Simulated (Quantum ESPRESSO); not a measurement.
**BRh (P6_3/mmc): the B K absorption edge**

Aim: the near-edge shape at the B K edge of BRh (P6_3/mmc), and what the core hole does to it.

Program: Quantum ESPRESSO 7.5. Level of theory: X-ray absorption near-edge structure, plane-wave PAW PBEsol, one-electron final states by a Lanczos continued fraction. Results are calculated unless marked as measured.

## (1) Set-up

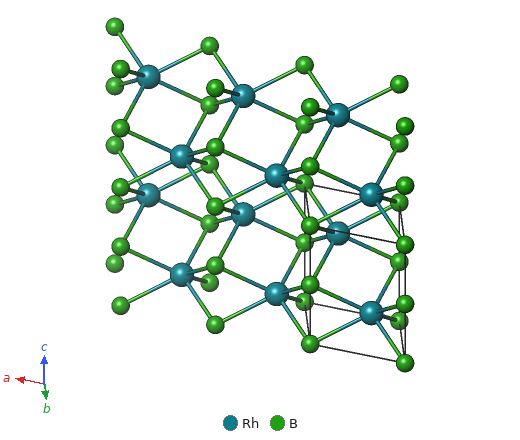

The starting structure, seen from a free direction (rhodium blue, boron green). 3×1×2 cells are drawn. Bonds to atoms that aren't drawn are left out. Some periodic images of atoms are drawn too.

Coordinates:

```cif
data_structure
_symmetry_space_group_name_H-M 'P 1'
_symmetry_Int_Tables_number 1
_cell_length_a 3.3771
_cell_length_b 3.3771
_cell_length_c 4.0957
_cell_angle_alpha 90.000
_cell_angle_beta 90.000
_cell_angle_gamma 120.000
_cell_volume 40.45
loop_
_atom_site_label
_atom_site_type_symbol
_atom_site_fract_x
_atom_site_fract_y
_atom_site_fract_z
_atom_site_occupancy
Rh1 Rh 0.33333 0.66667 0.25000 1
Rh2 Rh 0.66667 0.33333 0.75000 1
B3 B 0.00000 0.00000 0.50000 1
B4 B 0.00000 0.00000 0.00000 1
```

## (2) The field without a hole

A plain self-consistent run shows whether there is a gap, which decides the set-up of the core-hole run.

scf.in

```
&control
   calculation='scf', prefix='x', pseudo_dir='../pp', outdir='tmp', tprnfor=.true.
/
&system
   ibrav=0, nat=4, ntyp=3, nbnd=24
   ecutwfc=56, ecutrho=400
   occupations='smearing', smearing='mv', degauss=0.015
/
&electrons
   conv_thr=4.0e-08, electron_maxstep=120
   mixing_beta=0.5
/
ATOMIC_SPECIES
Rh 1.0 Rh.pbesol-spn-kjpaw.UPF
B3 1.0 B.pbesol-n-kjpaw.UPF
B 1.0 B.pbesol-n-kjpaw.UPF
CELL_PARAMETERS angstrom
  3.37707028 0.00000000 0.00000000
  -1.68853514 2.92462865 0.00000000
  0.00000000 0.00000000 4.09568486
ATOMIC_POSITIONS crystal
Rh   0.33333333 0.66666667 0.25000000
Rh   0.66666667 0.33333333 0.75000000
B3   0.00000000 0.00000000 0.50000000
B    0.00000000 0.00000000 0.00000000
K_POINTS automatic
9 9 7 0 0 0
```

Rh.pbesol-spn-kjpaw.ld1.in

```
&input
   title='Rh', zed=45., rel=1, iswitch=3, dft='PBESOL',
   config='[Kr] 5s2 5p0 4d7'
/
&inputp
   file_pseudopw='Rh.pbesol-spn-kjpaw.UPF', author='',
   lpaw=.true.,
   pseudotype=3,
   lloc=-1,
   rcloc=1.2,
   which_augfun='PSQ',
   rmatch_augfun_nc=.true.,
   nlcc=.true.,
   new_core_ps=.true.,
   rcore=1.0,
   tm=.true.,
   lgipaw_reconstruction=.true., use_paw_as_gipaw=.true.
/
6
4S  1  0  2.00  0.00  0.90  1.40  0.0
5S  2  0  2.00  0.00  0.90  1.40  0.0
4P  2  1  6.00  0.00  0.90  1.30  0.0
5P  2  1  0.00 -2.50  0.90  1.30  0.0
4D  3  2  7.00  0.00  1.10  1.70  0.0
4D  3  2  0.00  0.50  1.10  1.70  0.0
```

B.pbesol-n-kjpaw.ld1.in

```
&input
   title='B', zed=5., rel=1, iswitch=3, dft='PBESOL',
   config='[He] 2s2 2p1'
/
&inputp
   file_pseudopw='B.pbesol-n-kjpaw.UPF', author='',
   lpaw=.true.,
   pseudotype=3,
   lloc=-1,
   rcloc=1.2,
   which_augfun='PSQ',
   rmatch_augfun_nc=.true.,
   nlcc=.true.,
   new_core_ps=.true.,
   rcore=0.9,
   tm=.true.,
   lgipaw_reconstruction=.true., use_paw_as_gipaw=.true.
/
4
2S  1  0  2.00  0.00  1.00  1.20  0.0
2S  1  0  0.00  3.00  1.00  1.20  0.0
2P  2  1  1.00  0.00  1.00  1.40  0.0
2P  2  1  0.00  1.50  1.00  1.40  0.0
```

The run is started by

```sh
> OMP_NUM_THREADS=1 mpirun --oversubscribe --bind-to none -np 4 pw.x -nk 4 -in scf.in > scf.out
```

Output:

```text
     [... banner and references ...]
using ibrav=0 with symmetry is DISCOURAGED, use correct ibrav instead

     G-vector sticks info
     --------------------

     Using Slab Decomposition

     bravais-lattice index     =            0
     lattice parameter (alat)  =       6.3817  a.u.
     unit-cell volume          =     272.9820 (a.u.)^3
     number of atoms/cell      =            4
     number of atomic types    =            3
     number of electrons       =        40.00
     number of Kohn-Sham states=           24
     kinetic-energy cutoff     =      56.0000  Ry
     charge density cutoff     =     400.0000  Ry
     scf convergence threshold =      4.0E-08
     mixing beta               =       0.5000
     number of iterations used =            8  plain     mixing
     Exchange-correlation= SLA  PW   PSX  PSC
                           (   1   4  10   8   0   0   0)

     celldm(1)=   6.381738  celldm(2)=   0.000000  celldm(3)=   0.000000
     celldm(4)=   0.000000  celldm(5)=   0.000000  celldm(6)=   0.000000

     crystal axes: (cart. coord. in units of alat)
               a(1) = (   1.000000   0.000000   0.000000 )
               a(2) = (  -0.500000   0.866025   0.000000 )
               a(3) = (   0.000000   0.000000   1.212792 )

     reciprocal axes: (cart. coord. in units 2 pi/alat)
               b(1) = (  1.000000  0.577350 -0.000000 )
               b(2) = (  0.000000  1.154701  0.000000 )
               b(3) = (  0.000000 -0.000000  0.824543 )

     PseudoPot. #1 for Rh:     Pseudo is Projector augmented-wave + core cor, Zval = 17.0

     ../pp/B.pbesol-n-kjpaw.UPF
     Pseudo is Projector augmented-wave + core cor, Zval =  3.0
     Shape of augmentation charge: PSQ
     Using radial grid of 1059 points,  4 beta functions with:
                l(1) =   0
                l(2) =   0
                l(3) =   1
                l(4) =   1
     Q(r) pseudized with 0 coefficients

     ../pp/B.pbesol-n-kjpaw.UPF
     Pseudo is Projector augmented-wave + core cor, Zval =  3.0
     Shape of augmentation charge: PSQ
     Using radial grid of 1059 points,  4 beta functions with:
                l(1) =   0
                l(2) =   0
                l(3) =   1
                l(4) =   1
     Q(r) pseudized with 0 coefficients

     atomic species   valence    mass     pseudopotential
     Rh               17.00     1.00000     Rh( 1.00)
     B3                3.00     1.00000     B ( 1.00)
     B                 3.00     1.00000     B ( 1.00)

     12 Sym. Ops., with inversion, found

   Cartesian axes

     site n.     atom                  positions (alat units)
         1        Rh     tau(   1) = (  -0.0000000   0.5773503   0.3031981  )
         2        Rh     tau(   2) = (   0.5000000   0.2886751   0.9095942  )
         3        B3     tau(   3) = (   0.0000000   0.0000000   0.6063962  )
         4        B      tau(   4) = (   0.0000000   0.0000000   0.0000000  )

     number of k points=    69  Marzari-Vanderbilt smearing, width (Ry)=  0.0150
                       cart. coord. in units 2pi/alat
        k(    1) = (   0.0000000   0.0000000   0.0000000), wk =   0.0035273
        k(    2) = (   0.0000000   0.0000000   0.1177919), wk =   0.0070547
        k(    3) = (   0.0000000   0.0000000   0.2355839), wk =   0.0070547
        k(    4) = (   0.0000000   0.0000000   0.3533758), wk =   0.0070547
        k(    5) = (   0.0000000   0.1283001   0.0000000), wk =   0.0211640
[...]
k(   67) = (  -0.2222222   0.5132002  -0.1177919), wk =   0.0423280
        k(   68) = (  -0.2222222   0.5132002  -0.2355839), wk =   0.0423280
        k(   69) = (  -0.2222222   0.5132002  -0.3533758), wk =   0.0423280

     Dense  grid:    36895 G-vectors     FFT dimensions: (  45,  45,  50)

     Smooth grid:    15433 G-vectors     FFT dimensions: (  32,  32,  40)

     Initial potential from superposition of free atoms

[...]
estimated scf accuracy    <       0.00001413 Ry

     iteration #  6     ecut=    56.00 Ry     beta= 0.50
     Davidson diagonalization with overlap
     ethr =  3.53E-08,  avg # of iterations =  2.0

     total energy              =    -953.35310598 Ry
     estimated scf accuracy    <       0.00000074 Ry

     iteration #  7     ecut=    56.00 Ry     beta= 0.50
     Davidson diagonalization with overlap
     ethr =  1.84E-09,  avg # of iterations =  3.5

     End of self-consistent calculation

          k = 0.0000 0.0000 0.0000 (  1885 PWs)   bands (ev):

   -59.6082 -59.5468 -27.6491 -27.6491 -27.5360 -27.5360 -27.5315 -27.1731
     6.9232  11.3081  13.3075  13.3075  15.6032  15.6032  15.8212  16.0939
    16.0939  16.6492  16.6492  17.2109  19.4825  25.2096  25.2096  26.0806

          k = 0.0000 0.0000 0.1178 (  1927 PWs)   bands (ev):

   -59.6053 -59.5500 -27.6435 -27.6435 -27.5417 -27.5417 -27.5145 -27.1916
     7.0932  11.0255  13.2702  13.2702  15.3463  15.3463  15.7513  15.8817
[...]
k = 0.0000 0.0000 0.2356 (  1950 PWs)   bands (ev):

[...]
k = 0.0000 0.0000 0.3534 (  1974 PWs)   bands (ev):

[...]
k = 0.0000 0.1283 0.0000 (  1931 PWs)   bands (ev):

[...]
k = 0.3333 0.5774 0.1178 (  1923 PWs)   bands (ev):

[...]
k = 0.3333 0.5774 0.2356 (  1920 PWs)   bands (ev):

[...]
k = 0.3333 0.5774 0.3534 (  1917 PWs)   bands (ev):

[...]
k = 0.0000 0.1283-0.1178 (  1927 PWs)   bands (ev):

[...]
k = 0.0000 0.1283-0.2356 (  1944 PWs)   bands (ev):

[...]
k = 0.0000 0.1283-0.3534 (  1947 PWs)   bands (ev):

[...]
k = 0.0000 0.2566-0.1178 (  1930 PWs)   bands (ev):

[...]
k = 0.0000 0.2566-0.2356 (  1942 PWs)   bands (ev):

[...]
k = 0.0000 0.5132-0.1178 (  1934 PWs)   bands (ev):

[...]
k = 0.0000 0.5132-0.2356 (  1929 PWs)   bands (ev):

[...]
k = 0.0000 0.5132-0.3534 (  1924 PWs)   bands (ev):

[...]
k =-0.1111 0.3208-0.1178 (  1938 PWs)   bands (ev):

[...]
k =-0.1111 0.3208-0.2356 (  1937 PWs)   bands (ev):

[...]
k =-0.1111 0.3208-0.3534 (  1935 PWs)   bands (ev):

[...]
k =-0.1111 0.4491-0.1178 (  1930 PWs)   bands (ev):

[...]
k =-0.1111 0.4491-0.2356 (  1927 PWs)   bands (ev):

[...]
k =-0.1111 0.4491-0.3534 (  1923 PWs)   bands (ev):

[...]
k =-0.2222 0.5132-0.1178 (  1928 PWs)   bands (ev):

[...]
k =-0.2222 0.5132-0.2356 (  1921 PWs)   bands (ev):

[...]
k =-0.2222 0.5132-0.3534 (  1927 PWs)   bands (ev):

   -59.5754 -59.5723 -27.6954 -27.6842 -27.6473 -27.6070 -27.3022 -27.2850
     9.8359  10.3615  13.2218  13.5229  15.2132  15.2177  15.4469  16.1521
    17.0970  17.2236  17.3818  17.5309  20.6294  20.8780  21.8704  22.6819

     the Fermi energy is    19.5745 ev

!    total energy              =    -953.35310620 Ry
     total all-electron energy =    -19227.144355 Ry
     estimated scf accuracy    <       0.00000004 Ry
     smearing contrib. (-TS)   =      -0.00047548 Ry
     internal energy E=F+TS    =    -953.35263071 Ry

     The total energy is F=E-TS. E is the sum of the following terms:
     one-electron contribution =    -126.22868239 Ry
     hartree contribution      =      91.90899925 Ry
     xc contribution           =     -64.85921071 Ry
     ewald contribution        =    -360.59176771 Ry
     one-center paw contrib.   =    -493.58196916 Ry

     convergence has been achieved in   7 iterations

     Forces acting on atoms (cartesian axes, Ry/au):

     atom    1 type  1   force =     0.00000000    0.00000000   -0.00001238
     atom    2 type  1   force =     0.00000000    0.00000000    0.00001238
     atom    3 type  2   force =     0.00000000   -0.00000000    0.00000000
     atom    4 type  3   force =     0.00000000   -0.00000000    0.00000000

     Total force =     0.000018     Total SCF correction =     0.000112
     SCF correction compared to forces is large: reduce conv_thr to get better values

     XML data file, charge density, pseudopotentials, collected wavefunctions

=------------------------------------------------------------------------------=
   JOB DONE.
=------------------------------------------------------------------------------=
```

It took 8.9 s on 4 MPI ranks of Intel Xeon 6975P-C (Granite Rapids), shared host; peak memory 0.11 GiB; 35 s of CPU time.

Absorbing atoms carry a label of their own (element plus a letter or digit), as the spectrum program needs them as separate species.

The mesh shows no gap, so the system is treated as a metal and the core electron is put at the Fermi level (neutral cell).

## (3) Spectrum without a core hole, B atom 3

Without a hole the spectrum is the empty density of states of the right symmetry on the absorber, weighted by matrix elements. It needs only the small cell and serves as the baseline.

The absorber has 2 B at 2.05 Å and 6 Rh at 2.20 Å (distorted cubic, site symmetry -3m).

xspectra.in

```
&input_xspectra
   calculation='xanes_dipole', edge='K'
   prefix='x', outdir='tmp', xiabs=2, xe0=19.5745
   xonly_plot=.false., x_save_file='xanes.sav'
   xniter=3000, xcheck_conv=20, xerror=0.005
   xcoordcrys=.false., xepsilon(1)=1, xepsilon(2)=0, xepsilon(3)=0
/
&plot
   xnepoint=413, xemin=-10, xemax=45, terminator=.true., cut_occ_states=.true.
   xgamma=0.4
/
&pseudos
   filecore='../B.wfc'
/
&cut_occ
   cut_desmooth=0.1, cut_stepl=0.05, cut_stepu=0.05, cut_ierror=1e-5
/
10 10 7 0 0 0
```

The run is started by

```sh
> OMP_NUM_THREADS=1 mpirun --oversubscribe --bind-to none -np 4 xspectra.x -nk 4 -in xspectra.in > xspectra.out
```

Output:

```text
     [... banner and references ...]
Reading input_file

     calculation: xanes_dipole

     xepsilon  [cartesian coordinates]:   1.000000   0.000000   0.000000

     xonly_plot: FALSE
        => complete calculation: Lanczos + spectrum plot

     filecore (core-wavefunction file): ../B.wfc

     main plot parameters:
        cut_occ_states: TRUE
        gamma_mode:  constant
        -> using xgamma [eV]:  0.40
        xemin [eV]: -10.00
        xemax [eV]:  45.00
        xnepoint:  413
        xe0 [eV]:  19.574500 (energy zero read in input file)

[...]
Results of STEP 1 successfully written in x_save_file
     x_save_file name:
     ->  xanes.sav
     x_save_file version:  2

     ... End STEP 1 ...

     ... Begin STEP 2 ...

     The spectrum is calculated using the following parameters:
        xe0 [eV]:   19.5745
        the occupied states are elimintate from the spectrum
        xemin [eV]: -10.00
        xemax [eV]:  45.00
        xnepoint:  413
        constant broadening parameter [eV]:    0.400
        Core level energy [eV]:  -188.0
         (from electron binding energy of neutral atoms in X-ray data booklet)

     Cross-section successfully written in xanes.dat

     ... End STEP 2 ...

                                END JOB XSpectra
```

The job ended after 68 s (4 MPI ranks; peak memory 0.11 GiB; 4.5 min of CPU time).

The B K spectrum, B atom 3, no core hole (energy from the energy zero of the input (xe0, at the border of filled and empty states); intensity scaled to a mean of 1 over the first 20 eV; the points at xe0, where the cut of filled states can leave a spike, are interpolated; polarised curves are means over the symmetry-equivalent atoms):

| E (eV) | isotropic | ε ⊥ c | ε ∥ c |
| --- | --- | --- | --- |
| -2.0 | 0.05 | 0.05 | 0.06 |
| -0.5 | 0.13 | 0.11 | 0.16 |
| 1.0 | 0.87 | 0.61 | 1.41 |
| 2.5 | 1.05 | 1.13 | 0.89 |
| 4.0 | 0.89 | 1.11 | 0.46 |
| 5.5 | 1.39 | 1.54 | 1.10 |
| 7.0 | 1.29 | 1.28 | 1.30 |
| 8.5 | 0.72 | 0.41 | 1.33 |
| 10.0 | 1.08 | 0.81 | 1.61 |
| 11.5 | 1.90 | 1.21 | 3.28 |
| 13.0 | 1.51 | 1.84 | 0.85 |
| 14.5 | 0.55 | 0.70 | 0.25 |
| 16.0 | 0.75 | 1.01 | 0.25 |
| 17.5 | 0.69 | 0.86 | 0.35 |
| 19.0 | 0.46 | 0.48 | 0.42 |
| 20.5 | 0.58 | 0.54 | 0.67 |
| 22.0 | 0.56 | 0.60 | 0.49 |
| 23.5 | 0.59 | 0.59 | 0.58 |
| 25.0 | 0.66 | 0.68 | 0.64 |
| 26.5 | 0.67 | 0.62 | 0.78 |
| 28.0 | 0.65 | 0.73 | 0.49 |
| 29.5 | 0.62 | 0.65 | 0.55 |
| 31.0 | 0.74 | 0.69 | 0.83 |

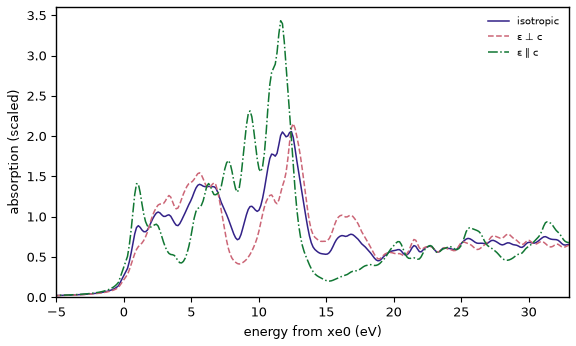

The B K edge, B atom 3, no core hole: main maxima at 5.6, 11.8 and 12.4 eV.

Main maxima below 24 eV (height): 1.1 eV (0.89), 2.5 eV (1.06), 5.6 eV (1.40), 9.5 eV (1.13), 11.8 eV (2.05) and 12.4 eV (2.06). A K edge sees empty p states on the absorber.

## (4) Another broadening

The final state's lifetime shortens with energy, so measured features broaden above the edge; the saved Lanczos coefficients are redrawn with a width that grows.

xspectra_plot.in

```
&input_xspectra
   calculation='xanes_dipole', edge='K'
   prefix='x', outdir='tmp', xiabs=2, xe0=19.5745
   xonly_plot=.true., x_save_file='xanes.sav'
   xniter=3000, xcheck_conv=20, xerror=0.005
   xcoordcrys=.false., xepsilon(1)=1, xepsilon(2)=0, xepsilon(3)=0
/
&plot
   xnepoint=413, xemin=-10, xemax=45, terminator=.true., cut_occ_states=.true.
   gamma_mode='variable', gamma_energy(1)=4, gamma_energy(2)=25, gamma_value(1)=0.3, gamma_value(2)=2.5
/
&pseudos
   filecore='../B.wfc'
/
&cut_occ
   cut_desmooth=0.1, cut_stepl=0.05, cut_stepu=0.05, cut_ierror=1e-5
/
10 10 7 0 0 0
```

The run is started by

```sh
> OMP_NUM_THREADS=1 xspectra.x -in xspectra_plot.in > xspectra_plot.out
```

Output:

```text
     [... banner and references ...]
Reading input_file
     -------------------------------------------------------------------------

     calculation: xanes_dipole

     xonly_plot: TRUE
        => only the spectrum plot

     main plot parameters:
        cut_occ_states: TRUE
        gamma_mode:  variable
        -> first, constant up to point ( 4.00, 0.30) [eV]
        -> then, linear up to point (25.00, 2.50) [eV]
        -> finally, constant up to xemax
        xemin [eV]: -10.00
        xemax [eV]:  45.00
        xnepoint:  413
[...]
xemin [eV]: -10.00
        xemax [eV]:  45.00
        xnepoint:  413
        energy-dependent broadening parameter:
         -> first, constant up to point ( 4.00, 0.30) [eV]
         -> then, linear up to point (25.00, 2.50) [eV]
         -> finally, constant up to xemax
        Core level energy [eV]:  -188.0
         (from electron binding energy of neutral atoms in X-ray data booklet)

     Cross-section successfully written in xanes.dat

     -------------------------------------------------------------------------
                                END JOB XSpectra
     -------------------------------------------------------------------------
[key lines of the parts left out:]
Fermi level [eV]:  19.8189
```

Run time: 11 s. Hardware: 1 MPI rank; peak memory 0.08 GiB.

With a Lorentzian half width 0.3 eV up to 4 eV, rising linearly to 2.5 eV at 25 eV, the maxima are 1.1 eV (0.98), 2.5 eV (1.13), 3.3 eV (1.08), 5.6 eV (1.39) and 11.8 eV (1.59).

## (5) Reference energy of the supercell

The photon energy needs a difference of total energies, so the cell and mesh of the coming hole run are first run without a hole.

scf.in

```
&control
   calculation='scf', prefix='x', pseudo_dir='../pp', outdir='tmp', tprnfor=.true.
/
&system
   ibrav=0, nat=12, ntyp=2, nbnd=74
   ecutwfc=56, ecutrho=400
   occupations='smearing', smearing='mv', degauss=0.015
/
&electrons
   conv_thr=1.2e-07, electron_maxstep=120
   mixing_beta=0.5
/
ATOMIC_SPECIES
Rh 1.0 Rh.pbesol-spn-kjpaw.UPF
B 1.0 B.pbesol-n-kjpaw.UPF
CELL_PARAMETERS angstrom
  3.37707028 0.00000000 4.09568486
  -1.68853514 2.92462865 4.09568486
  -1.68853514 -2.92462865 4.09568486
ATOMIC_POSITIONS crystal
Rh   0.08333333 0.41666667 0.75000000
Rh   0.41666667 0.75000000 0.08333333
Rh   0.75000000 0.08333333 0.41666667
Rh   0.58333333 0.25000000 0.91666667
Rh   0.91666667 0.58333333 0.25000000
Rh   0.25000000 0.91666667 0.58333333
B    0.16666667 0.16666667 0.16666667
B    0.50000000 0.50000000 0.50000000
B    0.83333333 0.83333333 0.83333333
B    0.00000000 0.00000000 0.00000000
B    0.33333333 0.33333333 0.33333333
B    0.66666667 0.66666667 0.66666667
K_POINTS automatic
6 6 6 0 0 0
```

The run is started by

```sh
> OMP_NUM_THREADS=1 mpirun --oversubscribe --bind-to none -np 4 pw.x -nk 4 -in scf.in > scf.out
```

Output:

```text
     [... banner and references ...]
[banner, memory and clock lines left out]
Found identity + (  0.3333  0.3333  0.3333) symmetry
     This is a supercell, fractional translations are disabled
     using ibrav=0 with symmetry is DISCOURAGED, use correct ibrav instead

     G-vector sticks info

     bravais-lattice index     =            0
     lattice parameter (alat)  =      10.0314  a.u.
     unit-cell volume          =     818.9459 (a.u.)^3
[...]
atom    3 type  1   force =     0.00001943   -0.00000868    0.00001080
[...]
atom   11 type  2   force =     0.00000000   -0.00000000    0.00000858
     atom   12 type  2   force =     0.00000000   -0.00000000   -0.00000858

     Total force =     0.000062     Total SCF correction =     0.000469
     SCF correction compared to forces is large: reduce conv_thr to get better values

     XML data file, charge density, pseudopotentials, collected wavefunctions
[key lines of the parts left out:]
!    total energy              =   -2860.05789347 Ry
the Fermi energy is    19.4878 ev
convergence has been achieved in   8 iterations
```

Wall time 50 s (4 MPI ranks); peak memory 0.29 GiB.

Reference energy: -784795.858 eV with the cores included.

(Continued in part 2 of 5.)

[Banner, clock and machine lines of the logs are left out without a mark of their own.]

[Logs are printed without paths, hosts, clocks, repeated set-up lines and the standing remarks that a program may print on its own settings, such as how far it seeks lower states.]

[Hosts, paths, dates, database ids (printed as entryN), source tags and the programs' standing remarks are cut or masked in the printed files.]

[Lists of maxima count a maximum above −3 eV only where it reaches 4 % of the highest in the window and stands out from its surroundings by 2 % of it (1.5 % where it reaches 55 %); shoulders and weaker maxima are passed over, and of the rest the first, up to two pre-edge ones and the few strongest are named.]
